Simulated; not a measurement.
Run report: TaN, single-point calculation

System: TaN (P-6m2, 2 atoms in the cell).
Method: DFT PBEsol, scalar-relativistic, plane waves, PAW, no spin polarisation.

The structure derives from an entry of the Crystallography Open Database. Figures and captions count atoms from 1; the log counts them from 0 in places.

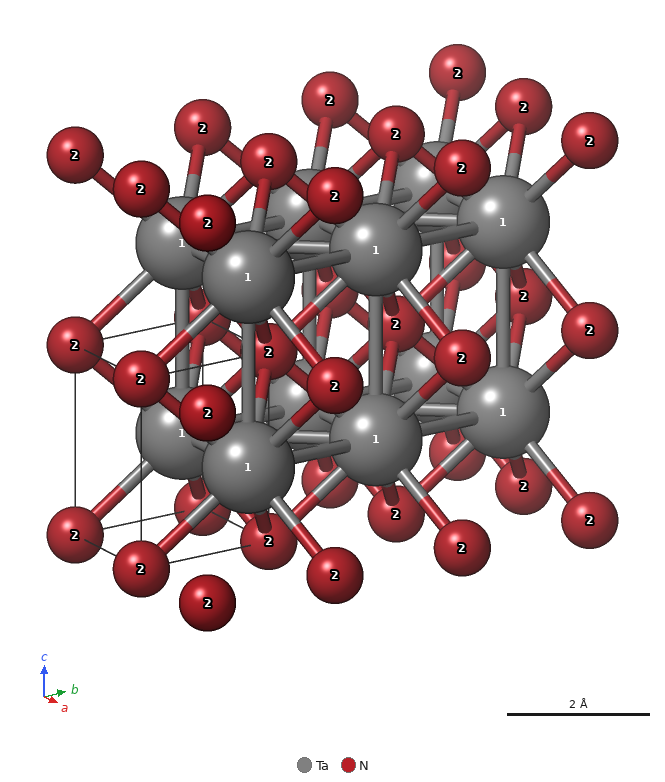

*The structure (ball-and-stick view of the cell of the calculation, repeated 2 × 3 × 2, seen slightly off an axis; atoms are numbered from 1 in the order of the input).*

Near neighbours in the crystal (not all of them lie inside the picture): Ta has 6 N at 2.11 Å and 8 Ta at 2.73 to 2.78 Å; N has 6 Ta at 2.11 Å.

**Summary**

| quantity | value |
| --- | --- |
| outcome | converged |
| space group (tolerance 0.01 Å) | P-6m2 (187) |
| electrons treated | 18 |
| free energy | −10187.0068 eV |
| Fermi energy | 24.112 eV |
| gap on the k-point mesh | none (metallic) |
| pressure | 77.65 GPa |
| largest force (length of the vector) | under 0.001 eV/Å |
| hardware | 1 thread of AMD EPYC (Zen 5), 32 GiB of memory available, shared host |
| wall time | 3.9 s |
| peak memory | 0.47 GiB |

Spin–orbit coupling is left out, which matters for Ta. The cell is under a pressure of 78 GPa at this level, so it is not at its equilibrium volume.

**Input**
```yaml
crystal:
  lattice:
    - [2.7778, 0.0, 0.0]
    - [-1.3889, 2.4056453666, 0.0]
    - [0.0, 0.0, 2.7272]
  atoms:
    - { symbol: Ta, position: [0.3333333333, 0.6666666667, 0.5] }
    - { symbol: "N", position: [0.0, 0.0, 0.0] }
basis:
  ecutwfc: 520.0
kpoints:
  mp_grid: { grid: [18, 18, 16] }
hamiltonian:
  xc: pbesol
scf:
  occupations: { method: gaussian, width: 0.15 }
output:
  forces: true
  stress: true
  eigenvalues: true
  write_density: true
  write_potential: true
  elf: true
  volumetric_format: npy
```

Command:
```bash
dft run input.yaml --threads 1 --pin off --max-ram 2048MiB --backend cpu --events-out ev --progress --plain --runs-dir out
```

**Output**
```
Engine: dft, x86_64-unknown-linux-gnu
Pseudopotentials: kind: paw
Pseudopotential: Ta, paw, valence charge 13, recommended cutoff 420 eV (normal), Ta.paw
Pseudopotential: N, paw, valence charge 5, recommended cutoff 420 eV (normal), N.paw
Functional definition: PBEsol
  exchange = pbesol_x
  correlation = pbesol_c
Crystal: 2 atoms, lattice volume = 18.224 Å³
Basis set: ecut = 520 eV, 515 PW (Γ), exchange–correlation on 48×48×48 points (8 copies of the dense FFT grid, shifted against one another)
Bands: 13, of which v1, the nominal top of the filled ones, is band 9 counted from 1 (8 counted from 0)
Symmetry: 12 space group operations
Space group: P-6m2 (ITA 187), of the structure as read, at distance tolerance 2.6e-5 Å
k-points: 333 of 5184 (time reversal used)
Non-local potential: Ta, projectors of the file, l = 0: 3, l = 1: 2, l = 2: 2, l = 3: 1
Non-local potential: N, projectors of the file, l = 0: 2, l = 1: 2, l = 2: 1
PAW form: soft (Blöchl's): semilocal exchange-correlation on the pseudo side does not see the compensation charge
PAW frozen core: Ta, regenerated for the run's functional, and the local potential with it (the file was generated under x = pbe(κ = 0.804, μ = 0.2195149727645171), c = pbe(β = 0.06672455060314922))
PAW frozen core: N, regenerated for the run's functional, and the local potential with it (the file was generated under x = pbe(κ = 0.804, μ = 0.2195149727645171), c = pbe(β = 0.06672455060314922))
PAW one-centre angular grid: Ta, 590 points (default); XC on 64 Gauss nodes
PAW one-centre angular grid: N, 110 points (default); XC on 64 Gauss nodes
Initial density: superposition of atomic densities (neutral atoms: chi_scale 0, normalization atom), corrected by the library's trained network
Initial wavefunctions: pseudopotential atomic-orbital guess
Functional: x = pbesol(κ = 0.804, μ = 0.12345679012345678), c = pbesol(β = 0.046)
SCF iter   1: F=—  HF=-10187.031551 eV  |F-HF|=—  |Δ(HF+E_count)|=         —  Δρ=2.36e-2  dr2=9.84e-2  ethr=1.77e-3  ⟨swp⟩=5.4  Hψ=22010  notcnv=0
preconditioner: auto → none  [metal: Δε(μ)=0.037 eV  Ē_g=12.597 eV  σ=0.150 eV  W_gap=0.14  n_scr=8 (ndim 8)  ℏωp=27.5 eV  f_vac=0.000  D(μ)=0.12/eV (n_scr^D=0)  sad-step TF]
SCF iter   2: F=—  HF=-10187.018395 eV  |F-HF|=—  |Δ(HF+E_count)|=   1.32e-2  Δρ=1.47e-2  dr2=4.31e-2  ethr=5.47e-4  ⟨swp⟩=1.0  Hψ=6993  notcnv=0
SCF iter   3: F=—  HF=-10187.006948 eV  |F-HF|=—  |Δ(HF+E_count)|=   1.14e-2  Δρ=1.45e-3  dr2=1.96e-4  ethr=2.40e-4  ⟨swp⟩=2.1  Hψ=6125  notcnv=0
SCF iter   4: F=—  HF=-10187.006852 eV  |F-HF|=—  |Δ(HF+E_count)|=   9.61e-5  Δρ=2.57e-4  dr2=8.60e-6  ethr=1.09e-6  ⟨swp⟩=2.2  Hψ=7105  notcnv=0
SCF iter   5: F=—  HF=-10187.006849 eV  |F-HF|=—  |Δ(HF+E_count)|=   3.29e-6  Δρ=2.12e-5  dr2=3.41e-8  ethr=4.78e-8  ⟨swp⟩=2.7  Hψ=6983  notcnv=0
SCF iter   6: F=-10187.006849 eV  HF=-10187.006849 eV  |F-HF|=5.09e-11  |Δ(HF+E_count)|=   8.22e-9  Δρ=3.43e-6  dr2=6.15e-10  ethr=1.90e-10  ⟨swp⟩=7.0  Hψ=28561  notcnv=0
SCF 1 converged in 6 iterations: F = -10187.006849 eV  dr2 = 6.15e-10
  greatest PAW one-centre occupation: 1.000 electrons in one spin orbital (limit 2), on the Ta atom at site 0 (counted from 0), in its partial waves of l = 0
SCF converged after 6 iterations
Free energy (F): -10187.006849 eV
Harris-Foulkes:  -10187.006849 eV  (|F-HF|=5.09e-11)
Internal energy: -10187.005537 eV  (E = F + TS)
E sigma→0 (E₀):  -10187.006193 eV
Entropy (-TS):   -0.001312 eV (-0.656 meV/atom)
Fermi energy:    24.112340 eV
--- Per-component energies (eV) ---
  E_band       = 13.642360
  E_kinetic    = 513.894267
  E_local      = -492.337425  (includes V_loc(G=0)·N_el)
  E_nonlocal   = 65.831978
  E_hartree    = 175.730736
  E_xc         = -282.183764
  E_vxc        = -287.205034  (∫ρ·V_xc dr)
  E_paw        = -8397.895758  (= ΣΔE_a)
  E_vpaw       = -138.002913  (= ΣTr[D̂ρ^β])
  E_aug_tail   = 0.000077  (compensation charges beyond the density's cutoff)
  E_ewald      = -1770.287395
  E_core_change = 0.241745  (= ΣΔE_core)
  E_smearing   = -0.001312  (= −TS)
  E_closure    = -0.000000  (closes the sum)
  Σ components = -10187.006849   (vs F -10187.006849, Δ=0.00e0)
--- Forces (eV/Å), atoms counted from 1 ---
  atom   1  Ta     0.00000000    -0.00000000     0.00000000
  atom   2  N      0.00000000    -0.00000000     0.00000000
  max |Σ_I F_I| component: 2.41e-16 eV/Å
--- Stress (GPa, compression-positive) ---
       74.673368      -0.000000      -0.000000
        0.000000      74.673368      -0.000000
       -0.000000      -0.000000      83.604870
  P = ⅓ Tr σ = 77.6505 GPa (776.505 kbar)
--- Band table (eV; the first three rows and the last of 333) ---
  k-point 0: bands = ["-43.8801", "-10.1988", "-9.8186", "-9.8186", "5.0948", "18.7224", "18.7224", "18.9960", "21.0154", "27.5543", "28.4917", "28.4917", "29.1028"]
  k-point 1: bands = ["-43.8760", "-10.2711", "-9.8130", "-9.8130", "5.2124", "18.7619", "18.7619", "18.7892", "21.1977", "27.6760", "27.7435", "27.7435", "29.6626"]
  k-point 2: bands = ["-43.8644", "-10.4720", "-9.7971", "-9.7971", "5.5493", "18.2223", "18.8753", "18.8753", "21.7302", "26.7303", "26.7303", "28.0147", "30.0942"]
  k-point 332: bands = ["-43.5938", "-11.2640", "-10.9157", "-10.7590", "7.3238", "14.2497", "16.9255", "20.1665", "23.8734", "30.1517", "30.4234", "32.4903", "33.2993"]
```

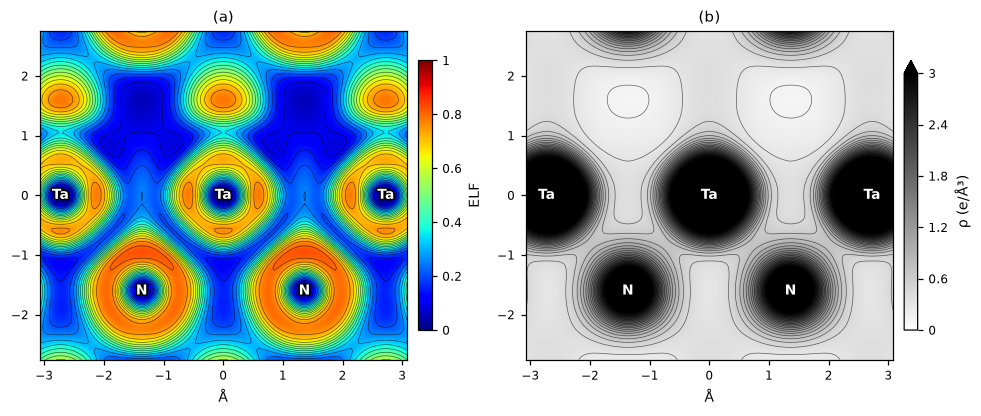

*(a) electron localisation function; (b) valence pseudo-density on the (110) plane of the conventional cell.*

Atoms in the plane: Ta and N. Ta–N (2.11 Å): ρ is about 0.71 e/Å³ halfway; the ELF peaks at about 0.80 in the valence shell of N, 0.6 Å from its nucleus, and drops to about 0.20 between the two atoms (a polar contact without a shared pair, in a metal). Ta–Ta (2.73 Å): ρ is about 0.38 e/Å³ halfway; the ELF is about 0.25 at the midpoint (no localised pair between them). Away from the nuclei the density in this plane falls to 0.13 e/Å³ at its lowest. The strong features right at Ta lie inside the PAW spheres (semicore, d or f shells) and say nothing about bonding. Core electrons are frozen (PAW), so the fields are smoothed inside the atomic spheres.

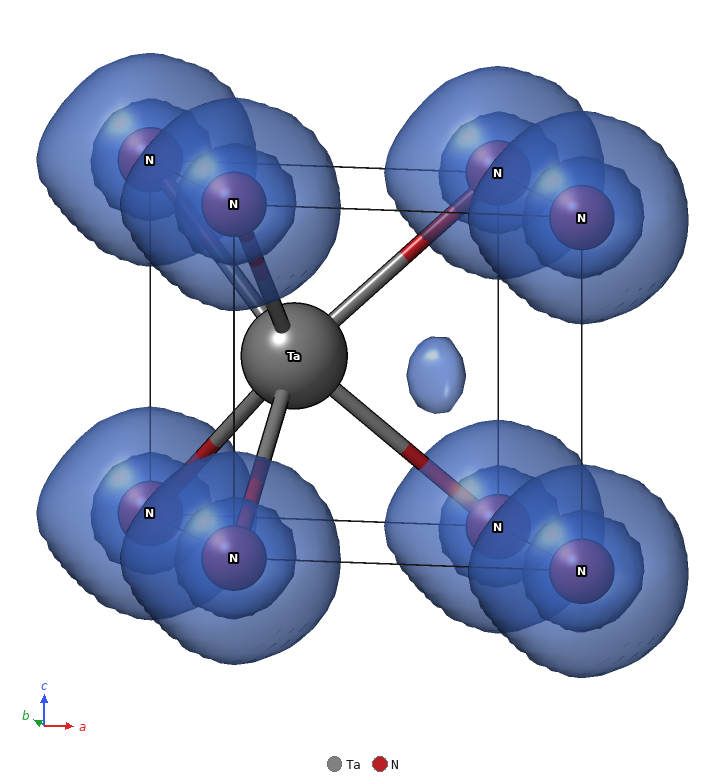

*Isosurface of the ELF at 0.7 (blue), seen slightly off an axis. Core shells and regions of very low density are left out. Sticks mark near contacts. The outline is the cell set on symmetry axes.*

Values along the shortest contacts: Ta–N (2.11 Å): the ELF peaks at about 0.80 in the valence shell of N, 0.6 Å from its nucleus, and drops to about 0.20 between the two atoms (a polar contact without a shared pair, in a metal). Ta–Ta (2.73 Å): the ELF is about 0.25 at the midpoint (no localised pair between them).

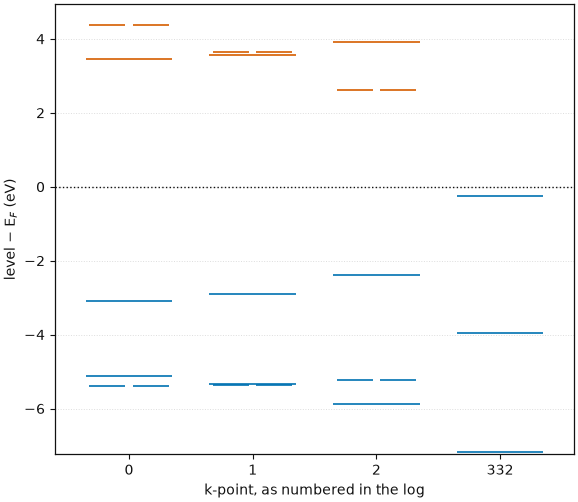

*Kohn–Sham levels near the Fermi level (dotted) at the few k-points that the log prints; levels within 0.02 eV of each other stand side by side.*

The system is metallic on the full mesh.
